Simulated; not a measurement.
## Geometry relaxation of HCl

HCl, computed with RKS PBE0-D4/def2-TZVP.

Figures and captions count atoms from 1; the log counts them from 0 in places.

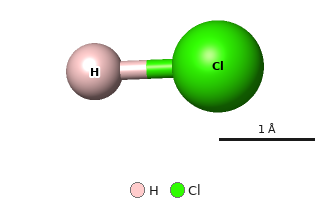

**Figure 1.** The structure as given in the input (ball-and-stick view, seen at a tilt).

### Input file
```yaml
crystal:
  periodic: [false, false, false]
  atoms:
    - {symbol: H, position_ang: [1.654098, -0.350097, 1.761535]}
    - {symbol: Cl, position_ang: [1.549367, -1.642243, 1.575887]}
basis:
  gaussian: {orbitals: def2-TZVP}
hamiltonian: {xc: pbe0, dispersion: d4}
relax: {f_tol: 0.005, max_steps: 200}
```

Run as:
```bash
dft run in.yaml --threads 4 --pin off --events-out ev --progress --plain --max-ram 46080MiB --backend cpu
```

### The program's output
```
Functional definition: PBE0
  name "PBE0"
  cite "Adamo & Barone, J. Chem. Phys. 110, 6158 (1999) doi:10.1063/1.478522"
  cite "Perdew, Burke & Ernzerhof, Phys. Rev. Lett. 77, 3865 (1996) doi:10.1103/PhysRevLett.77.3865"
  parent pbe
  parameter a = 0.25
  parameter kappa = 0.804
  parameter beta = 0.06672455060314922
  exchange = (1 - a)*pbe_x(kappa = kappa, mu = beta*pi^2/3) + a*exact_x
  correlation = pbe_c(beta = beta)
312 factors; their error is unknown
mean field evaluation 1: about -12535.0409 eV, gradient 9.4e0 eV
mean field evaluation 2: about -12535.1146 eV, gradient 8.9e0 eV
mean field evaluation 4: about -12535.2633 eV, gradient 2.3e-1 eV
mean field evaluation 8: about -12535.3020 eV, gradient 6.3e-4 eV
mean field -12535.30196373 eV, -460.6638504342 hartree, gradient 4.3e-5 eV, S^2 0.000000; 0 other end points of the search recorded, 0 dependent functions left out
the calculation of the forces begins
reference -12535.30197924 eV, -460.6638510042 hartree; 9, 9 occupied and 34, 34 virtual orbitals, 312 factors
relax step   1: F+E_penalty+E_count = -12535.30656530 eV  Δ(F+E_penalty+E_count) = +0.000e0 eV  max|allowed force component| = 9.035e-1 eV/Å  Δτ_max = 0.0000 Å  (21 SCF iters, accepted)
these checks for a lower state are left out or cut short: starts, cluster_reference, orbital_swaps, neighbouring_geometries, increment
312 factors; their error is unknown
mean field evaluation 16: about -12535.3142 eV, gradient 8.9e-6 eV
mean field -12535.31417636 eV, -460.6642992400 hartree, gradient 9.3e-6 eV, S^2 0.000000; 0 other end points of the search recorded, 0 dependent functions left out
the calculation of the forces begins
reference -12535.31419176 eV, -460.6642998061 hartree; 9, 9 occupied and 34, 34 virtual orbitals, 312 factors
relax step   2: F+E_penalty+E_count = -12535.31876366 eV  Δ(F+E_penalty+E_count) = -1.220e-2 eV  max|allowed force component| = 3.703e-1 eV/Å  Δτ_max = 0.0094 Å  (25 SCF iters, accepted)
these checks for a lower state are left out or cut short: starts, cluster_reference, orbital_swaps, neighbouring_geometries, increment
312 factors; their error is unknown
mean field -12535.31645295 eV, -460.6643829033 hartree, gradient 1.0e-5 eV, S^2 0.000000; 0 other end points of the search recorded, 0 dependent functions left out
the calculation of the forces begins
reference -12535.31646829 eV, -460.6643834671 hartree; 9, 9 occupied and 34, 34 virtual orbitals, 312 factors
relax step   3: F+E_penalty+E_count = -12535.32103038 eV  Δ(F+E_penalty+E_count) = -2.267e-3 eV  max|allowed force component| = 1.936e-2 eV/Å  Δτ_max = 0.0063 Å  (25 SCF iters, accepted)
these checks for a lower state are left out or cut short: starts, cluster_reference, orbital_swaps, neighbouring_geometries, increment
312 factors; their error is unknown
mean field evaluation 32: about -12535.3165 eV, gradient 4.2e-5 eV
mean field -12535.31645829 eV, -460.6643830994 hartree, gradient 4.2e-5 eV, S^2 0.000000; 0 other end points of the search recorded, 0 dependent functions left out
the calculation of the forces begins
reference -12535.31647363 eV, -460.6643836633 hartree; 9, 9 occupied and 34, 34 virtual orbitals, 312 factors
relax step   4: F+E_penalty+E_count = -12535.32103625 eV  Δ(F+E_penalty+E_count) = -5.867e-6 eV  max|allowed force component| = 2.059e-3 eV/Å  Δτ_max = 0.0003 Å  (17 SCF iters, accepted)
```

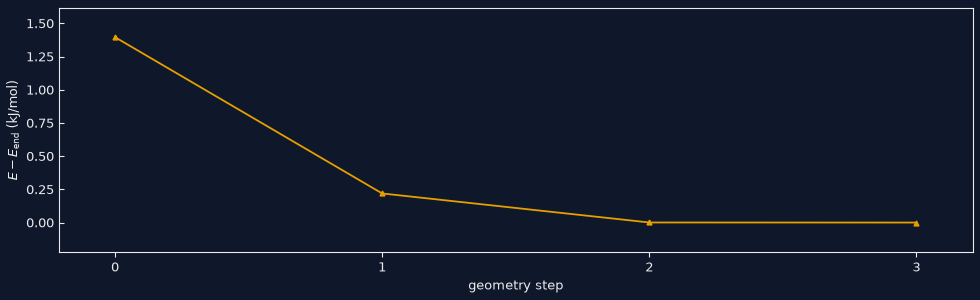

**Figure 2.** Progress of the relaxation, step by step (the first geometry is step 0 here and step 1 in the log).

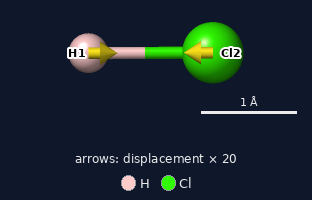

**Figure 3.** The starting structure with the displacements as yellow arrows, magnified 20 times (ball-and-stick view, seen at a tilt). The two geometries are laid on each other by the best rigid fit. After 3 geometry steps the energy has fallen by 1.40 kJ/mol. The largest force component goes from 0.9 to 0.0021 eV/Å. The largest moves after the best rigid fit, 0.015 Å, are those of H1 and Cl2. By element the largest moves are H 0.015 Å, Cl 0.015 Å. Among the contacts that change: H1–Cl2 1.310 → 1.279 Å. (Atoms are counted from 1 in the order of the input.)

```
312 factors; their error is unknown
mean field -12535.31645829 eV, -460.6643830994 hartree, gradient 4.2e-5 eV, S^2 0.000000; 1 other end points of the search recorded, 0 dependent functions left out
the calculation of the forces begins
reference -12535.31647363 eV, -460.6643836633 hartree; 9, 9 occupied and 34, 34 virtual orbitals, 312 factors
Total energy: -12535.32105159 eV, -460.6645519002 hartree
Atom 0 at     1.652871    -0.365230     1.759361 Å, force    -0.000167    -0.002059    -0.000296 eV/Å
Atom 1 at     1.550594    -1.627110     1.578061 Å, force     0.000167     0.002059     0.000296 eV/Å
Dipole moment:     0.021003     0.259126     0.037230 e Å
```

### Trajectory as extended XYZ (Å, eV, eV/Å), 4 frames, from step=1 to step=4
```
2
Properties=species:S:1:pos:R:3:forces:R:3 step=1 energy=-12535.30657
H     1.6541   -0.3501    1.7615   -0.0732  -0.9035  -0.1298
Cl    1.5494   -1.6422    1.5759    0.0732   0.9035   0.1298
2
Properties=species:S:1:pos:R:3:forces:R:3 step=2 energy=-12535.31876
H     1.6533   -0.3594    1.7602   -0.0300  -0.3703  -0.0532
Cl    1.5501   -1.6330    1.5772    0.0300   0.3703   0.0532
2
Properties=species:S:1:pos:R:3:forces:R:3 step=3 energy=-12535.32103
H     1.6528   -0.3656    1.7593    0.0016   0.0194   0.0028
Cl    1.5506   -1.6268    1.5781   -0.0016  -0.0194  -0.0028
2
Properties=species:S:1:pos:R:3:forces:R:3 step=4 energy=-12535.32104
H     1.6529   -0.3652    1.7594   -0.0002  -0.0021  -0.0003
Cl    1.5506   -1.6271    1.5781    0.0002   0.0021   0.0003
```

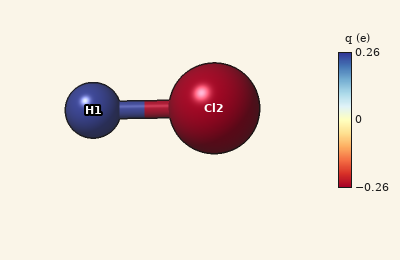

**Figure 4.** Mulliken charges, as the colour of each atom (ball-and-stick view, seen at a tilt; atoms are numbered from 1 in the order of the input; Mulliken charges depend strongly on the basis). By element: H +0.25 and Cl −0.25 e.

### Key numbers

| quantity | value |
| --- | --- |
| outcome | converged |
| total energy | −12535.3211 eV |
| mean-field energy | −12535.3165 eV |
| dispersion energy | −0.0046 eV |
| SCF solution under orbital rotations | stable |
| largest force (length of the vector) at the end | 0.002 eV/Å |
| dipole moment | 1.26 D |
| hardware | 4 CPU threads, shared host |
| wall time | 0.56 s (CPU time 1.4 s) |
| peak memory | 1.1 GiB |

Hardware: 4 threads of AMD EPYC 7R13. The machine was shared with other jobs. The program was a development build.
